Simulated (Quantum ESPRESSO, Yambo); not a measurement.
# Excitons of PbSe (Clausthalite): kernels and approximations, part 2 of 3

Wanted: excitons and ε₂ of PbSe (Clausthalite), with cost.

Quantum ESPRESSO 7.5 and Yambo 5.3.0; PBE and many-body steps on it, plane waves. Known limits of the many-body steps: not at the basis limit; model gap, bands may invert with spin-orbit coupling; exchange with frozen shells missing; mesh may overstate the screening; no spin-orbit coupling; coarse k mesh; bindings not settled in the k mesh.

So far. Step 4 (Screening and self-energy, 4×4×4 mesh, 145 bands …): The gap on the mesh goes from 0.30 eV to 0.72 eV, a correction of +0.43 eV. Step 5 (Excitons): The lowest state lies at 0.722 eV, 0.001 eV under the direct gap.

## (6) Levels from G0W0

This step: Bethe-Salpeter equation on PBE with G0W0 levels, plane waves, norm-conserving pseudopotentials.

Contents of bse4.in:

```
optics
bss
bse
em1s
dipoles
rim_cut
RandQpts= 1000000
RandGvec= 1 RL
Chimod= "HARTREE"
BSKmod= "SEX"
BSEmod= "resonant"
BSSmod= "d"
BSENGexx= 30 Ry
BSENGBlk= 6 Ry
% BSEQptR
 1 | 1 |
%
% BSEBands
 13 | 21 |
%
% BEnRange
 0 | 4 | eV
%
% BDmRange
 0.1 | 0.1 | eV
%
BEnSteps= 81
% BLongDir
 1 | 0 | 0 |
%
% BndsRnXs
 1 | 75 |
%
NGsBlkXs= 6 Ry
% LongDrXs
 1 | 1 | 1 |
%
KfnQPdb= "E < ./gw1/ndb.QP"
WRbsWF
```

On the command line:

```sh
> OMP_NUM_THREADS=1 mpirun -n 4 yambo -F bse4.in -J bse4,bse3_W -C bse4 > bse4.log
```

The log of the run:

```text
 Yambo, version 5.3.0

 [02] CORE Variables Setup
 =========================

  [... cell, symmetries and grids as in the set-up ...]

  [02.05] Energies & Occupations
  ==============================

  [X] === General ===
  [X] Electronic Temperature                        :  0.000000  0.000000 [eV K]
  [X] Bosonic    Temperature                        :  0.000000  0.000000 [eV K]
  [X] Finite Temperature mode                       : no
  [X] El. density                                   :  0.52318E+24 [cm-3]
  [X] Fermi Level                                   :  9.490181 [eV]

  [X] === Gaps and Widths ===
  [X] Conduction Band Min                           :  0.297358 [eV]
  [X] Valence Band Max                              :  0.000000 [eV]
  [X] Filled Bands                                  :  15
  [X] Empty Bands                                   :   16  145
  [X] Direct Gap                                    :  0.297358 [eV]
  [X] Direct Gap localized at k                     :  3
  [X] Indirect Gap                                  :  0.297358 [eV]
  [X] Indirect Gap between kpts                     :  3  3
  [X] Last valence band width                       :  3.228433 [eV]
  [X] 1st conduction band width                     :  4.417936 [eV]

 [03] Transferred momenta grid and indexing
 ==========================================

 IBZ Q-points                                      :   8
 BZ  Q-points                                      :   64

 K/Q-points units:
 rlu = crystal or reduced units; cc = cartesian coordinates; iku = interal k-units

 Q [1]          [rlu]:  0.000000  0.000000  0.000000
 Q [2]          [rlu]: -0.51579E-17 -0.51579E-17  0.25000
 Q [3]          [rlu]:  0.10316E-16  0.10316E-16 -0.50000
[...]
[K+QP] === Gaps and Widths ===
  [K+QP] Conduction Band Min                        :  0.722652 [eV]
  [K+QP] Valence Band Max                           :  0.000000 [eV]
  [K+QP] Filled Bands                               :  15
  [K+QP] Empty Bands                                :   16  145
  [K+QP] Direct Gap                                 :  0.722652 [eV]
  [K+QP] Direct Gap localized at k                  :  3
  [K+QP] Indirect Gap                               :  0.722652 [eV]
  [K+QP] Indirect Gap between kpts                  :  3  3
  [K+QP] Last valence band width                    :  3.392973 [eV]
  [K+QP] 1st conduction band width                  :  4.417839 [eV]

  [coarse-grid] Minimum Bare Gap        [ev]:  0.297358
  [coarse-grid] Minimum Gap Correction  [ev]:  0.425294

  Eqp @ K [1]
  -47.46112 -47.46112 -47.45867 -47.45867 -47.45867 -17.00140 -17.00140 -17.00140
  -16.99579 -16.99579 -13.77640  -6.48965  -2.05006  -2.05001  -2.04998   5.14049
    5.14058   5.14037   7.59955   7.59977   7.59956   9.34053   9.43341  10.08855
[...]
Eqp @ K [2]
[...]
Eqp @ K [3]
[...]
Eqp @ K [4]
[...]
Eqp @ K [5]
[...]
[... 2 further k-points ...]
  Eqp @ K [8]
[...]
5.43132   5.43166   8.47625   8.47674  13.03059  13.90601  13.91342  14.97230
   14.97230  17.19458  17.70567  19.03794  19.43998  19.43998  21.58556  21.89929

 [06] Dipoles
 ============

  [06.01] Setup: observables and procedures
  =========================================

  [WARNING] [r,Vnl^pseudo] included in position and velocity dipoles.

  [WARNING] In case H contains other non local terms, these are neglected

 [07] Static Dielectric Matrix
 =============================

    [08.01.05.02] Main kernel loop
    ==============================

    [08.01.05.03] Wave-Function Phases
    ==================================

    [BSE] WF phases found       :  47.97454 [o/o]

   [08.01.06] BSE solver(s) @q1
   ============================

   [08.01.07] Diago Solver @q1
   ===========================

 [11] Game Over & Game summary
```

Numbers from this step:

```
transitions in the window                                      : 1152
direct gap of the transition levels                            : 0.7227 eV
lowest state                                                   : 0.7220 eV
first strong exciton (over a fiftieth of the strongest listed) : 0.7255 eV
binding of the lowest state below the direct gap               : 6.60e-4 eV
Coulomb term of one mesh cell                                  : 0.03190 eV
```

The binding is 0.021 times the screened Coulomb term of one mesh cell (0.03 eV), so it is not shown settled.

The lowest state lies at 0.722 eV, 0.001 eV under the direct gap.

The ε₂ has structure finer than the step of the table below, so its rows give means over 0.25 eV, whole bins alone (the curve runs from 0 to 4 eV). Peaks (eV: height): BSE 0.750: 134, 2.200: 117, 3.200: 61.0; no electron-hole interaction 0.700: 130, 2.200: 95.8, 3.400: 62.2.

Field along x; broadening 0.1 eV; transition window only. Limits: finite bands, cutoff and mesh; exchange with frozen shells missing; mesh may overstate the screening; no spin-orbit coupling; exciton not shown settled in the k mesh. Table of ε₂ by photon energy; means over each step:

| photon energy (eV) | BSE | no electron-hole interaction |
| --- | --- | --- |
| 0.25 | 6.97 | 6.73 |
| 0.50 | 30.6 | 30.0 |
| 0.75 | 98.8 | 94.2 |
| 1.00 | 21.4 | 20.0 |
| 1.25 | 7.07 | 6.51 |
| 1.50 | 5.52 | 4.83 |
| 1.75 | 8.79 | 6.97 |
| 2.00 | 38.4 | 26.1 |
| 2.25 | 83.4 | 74.5 |
| 2.50 | 24.1 | 25.7 |
| 2.75 | 9.97 | 9.31 |
| 3.00 | 21.2 | 14.6 |
| 3.25 | 50.8 | 48.2 |
| 3.50 | 23.5 | 39.0 |
| 3.75 | 13.8 | 20.9 |

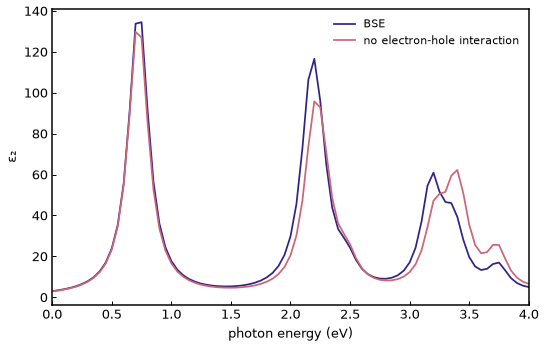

ε₂ against photon energy.

The program warns that the window of bands cuts a degenerate level, which breaks the symmetry of states and spectrum.

## (7) Triplet (no exchange term)

This step: Bethe-Salpeter equation on PBE with a scissors shift, plane waves, norm-conserving pseudopotentials.

bse5.in, as its differences from bse4.in of step 6:

```diff
@@ -12,3 +12,3 @@
 BSSmod= "d"
-BSENGexx= 30 Ry
+BSENGexx= 1 RL
 BSENGBlk= 6 Ry
@@ -37,3 +37,5 @@
 %
-KfnQPdb= "E < ./gw1/ndb.QP"
+% KfnQP_E
+ 0.425 | 1.0 | 1.0 |
+%
 WRbsWF
```

On the command line:

```sh
> OMP_NUM_THREADS=1 mpirun -n 4 yambo -F bse5.in -J bse5,bse3_W -C bse5 > bse5.log
```

The log of the run:

```text
 Yambo, version 5.3.0

 [02] CORE Variables Setup
 =========================

  [... cell, symmetries and grids as in the set-up ...]

  [02.05] Energies & Occupations
  ==============================

  [X] === General ===
  [X] Electronic Temperature                        :  0.000000  0.000000 [eV K]
  [X] Bosonic    Temperature                        :  0.000000  0.000000 [eV K]
  [X] Finite Temperature mode                       : no
  [X] El. density                                   :  0.52318E+24 [cm-3]
  [X] Fermi Level                                   :  9.490181 [eV]

  [X] === Gaps and Widths ===
  [X] Conduction Band Min                           :  0.297358 [eV]
  [X] Valence Band Max                              :  0.000000 [eV]
  [X] Filled Bands                                  :  15
  [X] Empty Bands                                   :   16  145
  [X] Direct Gap                                    :  0.297358 [eV]
  [X] Direct Gap localized at k                     :  3
  [X] Indirect Gap                                  :  0.297358 [eV]
  [X] Indirect Gap between kpts                     :  3  3
  [X] Last valence band width                       :  3.228433 [eV]
  [X] 1st conduction band width                     :  4.417936 [eV]

 [03] Transferred momenta grid and indexing
 ==========================================

 IBZ Q-points                                      :   8
 BZ  Q-points                                      :   64

 K/Q-points units:
 rlu = crystal or reduced units; cc = cartesian coordinates; iku = interal k-units

 Q [1]          [rlu]:  0.000000  0.000000  0.000000
 Q [2]          [rlu]: -0.51579E-17 -0.51579E-17  0.25000
 Q [3]          [rlu]:  0.10316E-16  0.10316E-16 -0.50000
[...]
[K+QP] === Gaps and Widths ===
  [K+QP] Conduction Band Min                        :  0.722358 [eV]
  [K+QP] Valence Band Max                           :  0.000000 [eV]
  [K+QP] Filled Bands                               :  15
  [K+QP] Empty Bands                                :   16  145
  [K+QP] Direct Gap                                 :  0.722358 [eV]
  [K+QP] Direct Gap localized at k                  :  3
  [K+QP] Indirect Gap                               :  0.722358 [eV]
  [K+QP] Indirect Gap between kpts                  :  3  3
  [K+QP] Last valence band width                    :  3.228433 [eV]
  [K+QP] 1st conduction band width                  :  4.417936 [eV]

  [coarse-grid] Minimum Bare Gap        [ev]:  0.297358
  [coarse-grid] Minimum Gap Correction  [ev]:  0.425000

  Eqp @ K [1]
  -47.27964 -47.27964 -47.27719 -47.27719 -47.27719 -16.81991 -16.81991 -16.81991
  -16.81430 -16.81430 -13.59492  -6.30817  -1.86858  -1.86858  -1.86858   5.14029
   5.140294  5.140294  6.958101  6.958101  6.958101  8.699071  8.791951  9.447095
[...]
Eqp @ K [2]
[...]
Eqp @ K [3]
[...]
Eqp @ K [4]
[...]
Eqp @ K [5]
[...]
[... 2 further k-points ...]
  Eqp @ K [8]
[...]
5.39188   5.39188   8.16904   8.16904  12.28782  13.16324  13.17065  14.22952
   14.22952  16.45181  16.96289  18.29516  18.69721  18.69721  20.84279  21.15652

 [06] Dipoles
 ============

  [06.01] Setup: observables and procedures
  =========================================

  [WARNING] [r,Vnl^pseudo] included in position and velocity dipoles.

  [WARNING] In case H contains other non local terms, these are neglected

 [07] Static Dielectric Matrix
 =============================

    [08.01.05.02] Main kernel loop
    ==============================

    [08.01.05.03] Wave-Function Phases
    ==================================

    [BSE] WF phases found       :  47.97454 [o/o]

   [08.01.06] BSE solver(s) @q1
   ============================

   [08.01.07] Diago Solver @q1
   ===========================

 [11] Game Over & Game summary
```

The lowest triplet lies at 0.694 eV; without spin-orbit coupling triplets are dark, so no spectrum is read.

The program warns that the window of bands cuts a degenerate level, which breaks the symmetry of states and spectrum.

## (8) Beyond Tamm-Dancoff

bse6.in, as its differences from bse5.in of step 7:

```diff
@@ -10,5 +10,5 @@
 BSKmod= "SEX"
-BSEmod= "resonant"
+BSEmod= "coupling"
 BSSmod= "d"
-BSENGexx= 1 RL
+BSENGexx= 30 Ry
 BSENGBlk= 6 Ry
```

On the command line:

```sh
> OMP_NUM_THREADS=1 mpirun -n 4 yambo -F bse6.in -J bse6,bse3_W -C bse6 > bse6.log
```

The log of the run:

```text
 Yambo, version 5.3.0

 [02] CORE Variables Setup
 =========================

  [... cell, symmetries and grids as in the set-up ...]

  [02.05] Energies & Occupations
  ==============================

  [X] === General ===
  [X] Electronic Temperature                        :  0.000000  0.000000 [eV K]
  [X] Bosonic    Temperature                        :  0.000000  0.000000 [eV K]
  [X] Finite Temperature mode                       : no
  [X] El. density                                   :  0.52318E+24 [cm-3]
[...]
=========================================

  [WARNING] [r,Vnl^pseudo] included in position and velocity dipoles.

  [WARNING] In case H contains other non local terms, these are neglected

 [07] Static Dielectric Matrix
 =============================

    [08.01.05.02] Main kernel loop
    ==============================

    [08.01.05.03] Wave-Function Phases
    ==================================

    [BSE] WF phases found       :  47.97454 [o/o]

   [08.01.06] BSE solver(s) @q1
   ============================

   [08.01.07] Diago Solver @q1
   ===========================

   [WARNING] Parallel non-herm diag not yet implemented. Switching to LK

 [11] Game Over & Game summary
```

Numbers from this step:

| Property | Result |
| --- | --- |
| transitions in the window | 1152 |
| direct gap of the transition levels | 0.7224 eV |
| lowest state | 0.7205 eV |
| first strong exciton (over a fiftieth of the strongest listed) | 0.7223 eV |
| binding of the lowest state below the direct gap | 0.001905 eV |
| Coulomb term of one mesh cell | 0.03190 eV |

The binding is 0.060 times the screened Coulomb term of one mesh cell (0.03 eV), so it is not shown settled.

The lowest state lies at 0.720 eV, 0.002 eV under the direct gap.

The ε₂ has structure finer than the step of the table below, so its rows give means over 0.25 eV, whole bins alone (the curve runs from 0 to 4 eV). Peaks (eV: height): BSE 0.700: 129, 2.100: 109, 3.100: 47.3; no electron-hole interaction 0.700: 129, 2.150: 97.9, 3.400: 60.7.

Field along x; broadening 0.1 eV; transition window only. Limits: finite bands, cutoff and mesh; exchange with frozen shells missing; mesh may overstate the screening; no spin-orbit coupling; exciton not shown settled in the k mesh. The ε₂ by photon energy; means over each step:

| photon energy (eV) | BSE | no electron-hole interaction |
| --- | --- | --- |
| 0.25 | 5.03 | 5.01 |
| 0.50 | 29.0 | 28.9 |
| 0.75 | 93.7 | 93.4 |
| 1.00 | 19.6 | 19.4 |
| 1.25 | 6.43 | 6.18 |
| 1.50 | 5.46 | 4.88 |
| 1.75 | 10.8 | 8.57 |
| 2.00 | 58.7 | 43.3 |
| 2.25 | 57.6 | 59.8 |
| 2.50 | 18.8 | 18.9 |
| 2.75 | 12.6 | 11.8 |
| 3.00 | 31.4 | 24.8 |
| 3.25 | 37.3 | 40.8 |
| 3.50 | 24.7 | 43.2 |
| 3.75 | 8.74 | 14.3 |

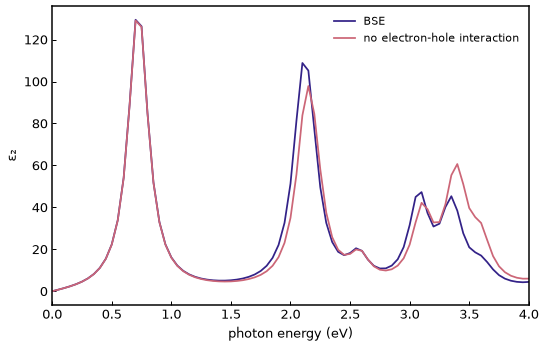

ε₂ against photon energy.

The program warns that the window of bands cuts a degenerate level, which breaks the symmetry of states and spectrum.

## (9) Finite momentum (q 2)

bse7.in, as its differences from bse6.in of step 8:

```diff
@@ -10,3 +10,3 @@
 BSKmod= "SEX"
-BSEmod= "coupling"
+BSEmod= "resonant"
 BSSmod= "d"
@@ -15,3 +15,3 @@
 % BSEQptR
- 1 | 1 |
+ 2 | 2 |
 %
```

On the command line:

```sh
> OMP_NUM_THREADS=1 mpirun -n 4 yambo -F bse7.in -J bse7,bse3_W -C bse7 > bse7.log
```

The log of the run:

```text
 Yambo, version 5.3.0

 [02] CORE Variables Setup
 =========================

  [... cell, symmetries and grids as in the set-up ...]

  [02.05] Energies & Occupations
  ==============================

  [X] === General ===
  [X] Electronic Temperature                        :  0.000000  0.000000 [eV K]
  [X] Bosonic    Temperature                        :  0.000000  0.000000 [eV K]
  [X] Finite Temperature mode                       : no
  [X] El. density                                   :  0.52318E+24 [cm-3]
[...]
[06] Dipoles
 ============

  [06.01] Setup: observables and procedures
  =========================================

  [WARNING] [r,Vnl^pseudo] included in position and velocity dipoles.

  [WARNING] In case H contains other non local terms, these are neglected

 [07] Static Dielectric Matrix
 =============================

    [08.01.05.02] Main kernel loop
    ==============================

    [08.01.05.03] Wave-Function Phases
    ==================================

    [BSE] WF phases found       :  47.97454 [o/o]

   [08.01.06] BSE solver(s) @q2
   ============================

   [08.01.07] Diago Solver @q2
   ===========================

 [11] Game Over & Game summary
```

Numbers from this step:

```yaml
transitions_in_the_window: 1152
lowest_state: 1.764 eV
first_strong_exciton_over_a_fiftieth_of_the_strongest_listed: 1.764 eV
```

The lowest state lies at 1.764 eV.

The ε₂ has structure finer than the step of the table below, so its rows give means over 0.2 eV, whole bins alone (the curve runs from 0 to 4 eV). Peaks (eV: height): BSE 2.85: 12.6, 3.35: 12.2; no electron-hole interaction 2.85: 9.07, 3.35: 8.96.

Longitudinal response along q; broadening 0.1 eV; transition window only; momentum transfer q number 2. Limits: finite bands, cutoff and mesh; exchange with frozen shells missing; mesh may overstate the screening; no spin-orbit coupling; exciton not shown settled in the k mesh. ε₂ against photon energy; means over each step:

| photon energy (eV) | BSE | no electron-hole interaction |
| --- | --- | --- |
| 0.2 | 0.106 | 0.0904 |
| 0.4 | 0.119 | 0.101 |
| 0.6 | 0.137 | 0.115 |
| 0.8 | 0.160 | 0.132 |
| 1.0 | 0.192 | 0.155 |
| 1.2 | 0.243 | 0.191 |
| 1.4 | 0.351 | 0.261 |
| 1.6 | 0.802 | 0.535 |
| 1.8 | 1.54 | 1.01 |
| 2.0 | 0.765 | 0.547 |
| 2.2 | 0.819 | 0.596 |
| 2.4 | 1.51 | 1.06 |
| 2.6 | 4.00 | 2.62 |
| 2.8 | 10.0 | 6.64 |
| 3.0 | 5.48 | 4.55 |
| 3.2 | 6.29 | 4.12 |
| 3.4 | 9.91 | 7.49 |
| 3.6 | 6.90 | 4.58 |
| 3.8 | 14.7 | 7.82 |

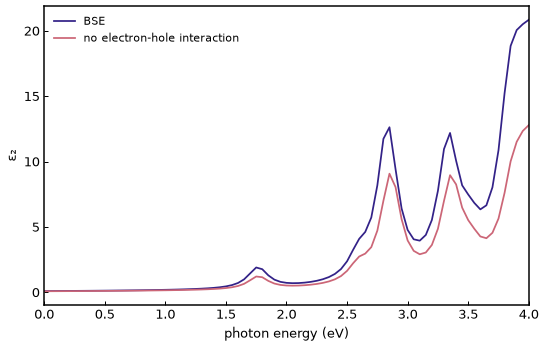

ε₂ against photon energy.

The program warns that the window of bands cuts a degenerate level, which breaks the symmetry of states and spectrum.

## (10) Finite momentum (q 3)

bse8.in, as its differences from bse7.in of step 9:

```diff
@@ -15,3 +15,3 @@
 % BSEQptR
- 2 | 2 |
+ 3 | 3 |
 %
```

On the command line:

```sh
> OMP_NUM_THREADS=1 mpirun -n 4 yambo -F bse8.in -J bse8,bse3_W -C bse8 > bse8.log
```

The log of the run:

```text
 Yambo, version 5.3.0

 [02] CORE Variables Setup
 =========================

  [... cell, symmetries and grids as in the set-up ...]

  [02.05] Energies & Occupations
  ==============================

  [X] === General ===
  [X] Electronic Temperature                        :  0.000000  0.000000 [eV K]
  [X] Bosonic    Temperature                        :  0.000000  0.000000 [eV K]
  [X] Finite Temperature mode                       : no
  [X] El. density                                   :  0.52318E+24 [cm-3]
[...]
[06] Dipoles
 ============

  [06.01] Setup: observables and procedures
  =========================================

  [WARNING] [r,Vnl^pseudo] included in position and velocity dipoles.

  [WARNING] In case H contains other non local terms, these are neglected

 [07] Static Dielectric Matrix
 =============================

    [08.01.05.02] Main kernel loop
    ==============================

    [08.01.05.03] Wave-Function Phases
    ==================================

    [BSE] WF phases found       :  47.97454 [o/o]

   [08.01.06] BSE solver(s) @q3
   ============================

   [08.01.07] Diago Solver @q3
   ===========================

 [11] Game Over & Game summary
```

Numbers from this step:

- transitions in the window: 1152
- lowest state: 2.574 eV
- first strong exciton (over a fiftieth of the strongest listed): 3.068 eV

The lowest state lies at 2.574 eV.

The ε₂ has structure finer than the step of the table below, so its rows give means over 0.2 eV, whole bins alone (the curve runs from 0 to 4 eV). Peaks (eV: height): BSE 3.40: 1.06; no electron-hole interaction 3.65: 0.871.

Longitudinal response along q; broadening 0.1 eV; transition window only; momentum transfer q number 3. Limits: finite bands, cutoff and mesh; exchange with frozen shells missing; mesh may overstate the screening; no spin-orbit coupling; exciton not shown settled in the k mesh. ε₂ against photon energy; means over each step:

| photon energy (eV) | BSE | no electron-hole interaction |
| --- | --- | --- |
| 0.2 | 0.0206 | 0.0200 |
| 0.4 | 0.0222 | 0.0215 |
| 0.6 | 0.0241 | 0.0232 |
| 0.8 | 0.0262 | 0.0252 |
| 1.0 | 0.0286 | 0.0274 |
| 1.2 | 0.0314 | 0.0299 |
| 1.4 | 0.0348 | 0.0329 |
| 1.6 | 0.0389 | 0.0365 |
| 1.8 | 0.0439 | 0.0408 |
| 2.0 | 0.0504 | 0.0461 |
| 2.2 | 0.0593 | 0.0533 |
| 2.4 | 0.0735 | 0.0652 |
| 2.6 | 0.0987 | 0.0882 |
| 2.8 | 0.142 | 0.101 |
| 3.0 | 0.331 | 0.165 |
| 3.2 | 0.452 | 0.230 |
| 3.4 | 0.928 | 0.447 |
| 3.6 | 0.959 | 0.739 |
| 3.8 | 0.702 | 0.612 |

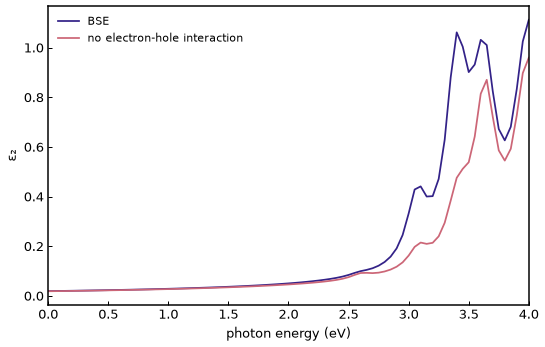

ε₂ against photon energy.

The program warns that the window of bands cuts a degenerate level, which breaks the symmetry of states and spectrum.

(Part 2 of 3 ends here.)

[Paths, hosts, dates, memory and timing lines, banners, echoed tables and standing remarks are left out of the program output.]

[Logs are printed without paths, hosts, clocks, repeated set-up lines and the standing remarks that a program may print on its own settings, such as how far it seeks lower states.]

[Runs of the session that timed out or met a known fault of the program may be left out.]

[Hosts, paths, dates, database ids (printed as entryN), source tags and the programs' standing remarks are cut or masked in the printed files.]
